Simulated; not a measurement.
# H₂Br (doublet): correlated methods under varied settings at distance Br1–H2 along a hydrogen transfer = 1.512 Å

What do other methods and options give for H₂Br (doublet) at this geometry, and how long do they take?

Computed with an electronic-structure code, Gaussian basis. Level: the settings change from run to run.

4 further runs of the same task are left out: 4 that didn't finish.

### Step 1. The system

The geometry derives from fragments relaxed apart (PBE0/def2-TZVP) and kept rigid, so it is no stationary point. A hydrogen atom is moved between rigid fragments. No spin-orbit coupling is included. The filled d shell of Br may be among the frozen orbitals whatever the setting's name suggests; the logs give the count.

3 atoms, charge 0, spin multiplicity 2.

Atoms are counted from 1 here; the program's logs count them from 0.

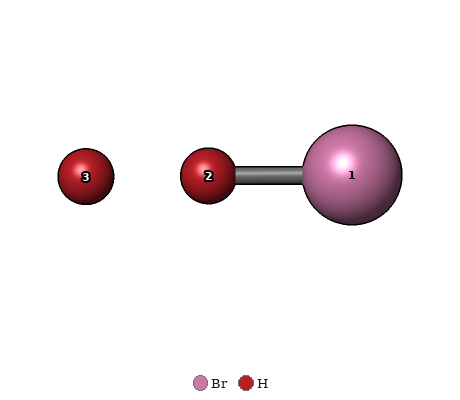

The structure; bromine pink, hydrogen red; atoms are numbered from 1 in the order of the file.

Coordinates:

```
Br    0.00000    0.00000   -1.43833
H     0.00000    0.00000    0.07367
H     0.00000    0.00000    1.36467
```

### Step 2. CISD/cc-pVTZ

in.yaml

```yaml
crystal:
  periodic: [false, false, false]
  atoms:
    - {symbol: Br, position_ang: [0.000000, 0.000000, -1.438333]}
    - {symbol: H, position_ang: [0.000000, 0.000000, 0.073667]}
    - {symbol: H, position_ang: [0.000000, 0.000000, 1.364667]}
basis:
  gaussian: {orbitals: cc-pVTZ}
magnetization: {spin_polarized: false, initial_magnetization: 1}
correlation: {active_space: {ras: {orbitals: [4, 1, 52], electrons: 9, max_holes: 2, max_particles: 2}, fixed_orbitals: true}}
scf: {lower_state_search: off}
output: {forces: true}
```

On the command line:

```console
$ dft run in.yaml --threads 1 --pin off --events-out ev --progress --plain --max-ram 2393MiB
```

Output:

```text
Functional definition: HF
  name "HF"
  cite "Fock, Z. Phys. 61, 126 (1930) doi:10.1007/BF01340294"
  parent pbe
  exchange = exact_x
  correlation = 0
these checks for a lower state are left out or cut short: starts, cluster_reference, orbital_swaps, neighbouring_geometries, increment
424 factors; integrals over basis functions are off by at most 1.4e-3 eV
mean field evaluation 1: about -70028.4713 eV, gradient 9.5e0 eV
mean field evaluation 2: about -70028.4732 eV, gradient 9.5e0 eV
mean field evaluation 4: about -70029.3207 eV, gradient 2.0e0 eV
mean field evaluation 8: about -70029.3850 eV, gradient 1.2e-1 eV
mean field -70029.38505536 eV, -2573.5324331623 hartree, gradient 1.0e-6 eV, S^2 0.750000; 0 other end points of the search recorded, 0 dependent functions left out
reference -70029.38505536 eV, -2573.5324331623 hartree; 19, 18 occupied and 52, 53 virtual orbitals, 424 factors
state -70034.62975228 eV, -2573.7251722194 hartree
the calculation of the forces begins
mean field evaluation 16: about -70029.3853 eV, gradient 6.9e-2 eV
Total energy: -70034.62975228 eV, -2573.7251722194 hartree
Atom 0 at     0.000000     0.000000    -1.438333 Å, force     0.000000    -0.000000     0.944038 eV/Å
Atom 1 at     0.000000     0.000000     0.073667 Å, force    -0.000000     0.000000    -0.969045 eV/Å
Atom 2 at     0.000000     0.000000     1.364667 Å, force     0.000000    -0.000000     0.025007 eV/Å
Dipole moment:    -0.000000     0.000000     0.272781 e Å
Checks for a lower state left out: starts, cluster_reference, orbital_swaps, neighbouring_geometries, increment
```

Run time: 7.5 s. Hardware: 1 thread of Arm Neoverse V1, shared host; peak memory 0.43 GiB.

From the report: 30,130 determinants.

### Step 3. CCSD(T)/cc-pVTZ

in.yaml: that of step 2 with these lines changed.

```diff
@@ -9,4 +9,4 @@
 magnetization: {spin_polarized: false, initial_magnetization: 1}
-correlation: {active_space: {ras: {orbitals: [4, 1, 52], electrons: 9, max_holes: 2, max_particles: 2}, fixed_orbitals: true}}
-scf: {lower_state_search: off}
+hamiltonian: {xc: {name: PBE0}}
+correlation: {method: ccsd_t, electrons: outside_noble_gas}
 output: {forces: true}
```

Same command.

Output (excerpt; [...] marks lines left out):

```text
Functional definition: PBE0
  name "PBE0"
  cite "Adamo & Barone, J. Chem. Phys. 110, 6158 (1999) doi:10.1063/1.478522"
  cite "Perdew, Burke & Ernzerhof, Phys. Rev. Lett. 77, 3865 (1996) doi:10.1103/PhysRevLett.77.3865"
  parent pbe
[...]
424 factors; integrals over basis functions are off by at most 1.4e-3 eV
[...]
mean field -70069.45770663 eV, -2575.0050759345 hartree, gradient 9.4e-7 eV, S^2 0.750000; 0 other end points of the search recorded, 0 dependent functions left out
14 core orbitals not correlated: weight in the atoms' cores, before any rotation towards them, 1.000 or more for the frozen orbitals, at most 0.000 for the correlated occupied ones
reference -70029.11231517 eV, -2573.5224101454 hartree; 5, 4 occupied and 52, 53 virtual orbitals, 424 factors
second order -5.04997590 eV of doubles, -0.15111387 eV of singles
cycle   1  -5.53454814 eV  change   -3.3e-1 eV  update   4.2e-2
[...]
cycle  11  -5.68086987 eV  change   -1.5e-6 eV  update   1.4e-6
perturbative correction -0.19812116 eV, -0.0072808183 hartree
[...]
Total energy: -70034.99130620 eV, -2573.7384590806 hartree
Atom 0 at     0.000000     0.000000    -1.438333 Å, force    -0.000000     0.000000     0.658394 eV/Å
Atom 1 at     0.000000     0.000000     0.073667 Å, force     0.000000    -0.000000    -0.522181 eV/Å
Atom 2 at     0.000000     0.000000     1.364667 Å, force     0.000000    -0.000000    -0.136213 eV/Å
Dipole moment:    -0.000000     0.000000     0.257548 e Å
```

Run time: 9.5 s. Hardware: 1 thread of Arm Neoverse V1, shared host; peak memory 0.25 GiB.

From the report: correlation -5.8790 eV; T1 0.016; largest double amplitude 0.06. The orbitals are Kohn-Sham ones, so correlation energy and T1 don't compare with those on Hartree-Fock orbitals.

### Step 4. NEVPT4(SD)(3,3)/cc-pVDZ

in.yaml

```yaml
crystal:
  periodic: [false, false, false]
  atoms:
    - {symbol: Br, position_ang: [0.000000, 0.000000, -1.438333]}
    - {symbol: H, position_ang: [0.000000, 0.000000, 0.073667]}
    - {symbol: H, position_ang: [0.000000, 0.000000, 1.364667]}
basis:
  gaussian: {orbitals: cc-pVDZ}
magnetization: {spin_polarized: false, initial_magnetization: 1}
correlation: {method: fic_nevpt4_sd, electrons: outside_noble_gas, active_space: {window: {electrons: 3, orbitals: 3}}}
```

The command is unchanged.

Output (excerpt; [...] marks lines left out):

```text
Functional definition: HF
  name "HF"
  cite "Fock, Z. Phys. 61, 126 (1930) doi:10.1007/BF01340294"
  parent pbe
[...]
405 factors; integrals over basis functions are off by at most 1.2e-3 eV
[...]
mean field -70027.24121951 eV, -2573.4536486480 hartree, gradient 1.4e-6 eV, S^2 0.750000; 0 other end points of the search recorded, 0 dependent functions left out
reference -70027.24121951 eV, -2573.4536486480 hartree; 19, 18 occupied and 18, 19 virtual orbitals, 405 factors
state -70027.79965551 eV, -2573.4741707925 hartree
state -70027.79965551 eV, -2573.4741707925 hartree; corrected -70031.38537710 eV, -2573.6059436305 hartree
state -70027.42123056 eV, -2573.4602639323 hartree
state -70027.42123056 eV, -2573.4602639323 hartree; corrected -70031.32969153 eV, -2573.6038972234 hartree
state -70027.79965551 eV, -2573.4741707925 hartree; corrected -70031.38537710 eV, -2573.6059436305 hartree
Total energy: -70031.38537710 eV, -2573.6059436305 hartree
```

Wall time 1.5 s (1 thread of Arm Neoverse V1, shared host).

From the report: 9 determinants; active occupations 1.96, 1.00, 0.04.

### Step 5. CCSD on ROHF/def2-TZVP

in.yaml

```yaml
crystal:
  periodic: [false, false, false]
  atoms:
    - {symbol: Br, position_ang: [0.000000, 0.000000, -1.438333]}
    - {symbol: H, position_ang: [0.000000, 0.000000, 0.073667]}
    - {symbol: H, position_ang: [0.000000, 0.000000, 1.364667]}
basis:
  gaussian: {orbitals: def2-TZVP}
magnetization: {spin_polarized: false, initial_magnetization: 1}
correlation: {method: ccsd, electrons: outside_noble_gas}
scf: {lower_state_search: full}
```

Same command.

Output (excerpt; [...] marks lines left out):

```text
Functional definition: HF
  name "HF"
  cite "Fock, Z. Phys. 61, 126 (1930) doi:10.1007/BF01340294"
  parent pbe
[...]
428 factors; integrals over basis functions are off by at most 1.4e-3 eV
[...]
mean field -70028.08392725 eV, -2573.4846175865 hartree, gradient 1.0e-6 eV, S^2 0.750000; 4 other end points of the search recorded, 0 dependent functions left out
[...]
determinant -70028.08392725 eV, -2573.4846175865 hartree, with singles and doubles -70033.54270767 eV, -2573.6852240666 hartree
determinant -70025.06187124 eV, -2573.3735590764 hartree, with singles and doubles -70030.66727233 eV, -2573.5795537670 hartree
14 core orbitals not correlated: weight in the atoms' cores, before any rotation towards them, 1.000 or more for the frozen orbitals, at most 0.000 for the correlated occupied ones
reference -70028.08392725 eV, -2573.4846175865 hartree; 5, 4 occupied and 41, 42 virtual orbitals, 428 factors
second order -4.83469279 eV of doubles, -0.03248268 eV of singles
cycle   1  -5.43502021 eV  change   -1.8e-1 eV  update   1.2e-2
[...]
cycle   9  -5.44445791 eV  change   -7.8e-7 eV  update   4.3e-6
Total energy: -70033.52838517 eV, -2573.6846977244 hartree
```

Wall time 2.2 s (1 thread of Arm Neoverse V1, shared host).

From the report: correlation -5.4445 eV; T1 0.022; largest double amplitude 0.06.

### Step 6. The runs in one table

Where basis and cores are those of an earlier UCCSDT(Q)/cc-pVTZ run (-70035.1383 eV), and the state is the same kind, the miss against it is given.

| level | correlated | functions | energy (eV) | from UCCSDT(Q) (meV) | time |
| --- | --- | --- | --- | --- | --- |
| CISD/cc-pVTZ | outside noble gas | 71 | -70034.6298 | 508.6 | 7.5 s |
| CCSD(T)/cc-pVTZ (on PBE0 orbitals) | outside noble gas | 71 | -70034.9913 | 147.0 | 9.5 s |
| NEVPT4(SD)(3,3)/cc-pVDZ | outside noble gas | 37 | -70031.3854 |  | 1.5 s |
| CCSD on ROHF/def2-TZVP | outside noble gas | 60 | -70033.5284 |  | 2.2 s |

### Step 7. What came out

| quantity | value |
| --- | --- |
| runs | 4 |
| quickest | NEVPT4(SD)(3,3)/cc-pVDZ, 1.5 s |
| slowest | CCSD(T)/cc-pVTZ (on PBE0 orbitals), 9.5 s |

In words: Total energies in different bases, with other cores or another treatment of relativity can't be set against each other. CCSD(T)/cc-pVTZ (on PBE0 orbitals) took 6 times as long as NEVPT4(SD)(3,3)/cc-pVDZ; the jobs differ in more than the method. Among the correlated runs with a miss given, it spans +147 to +509 meV. Cores frozen from Kohn-Sham orbitals shift the total energy.
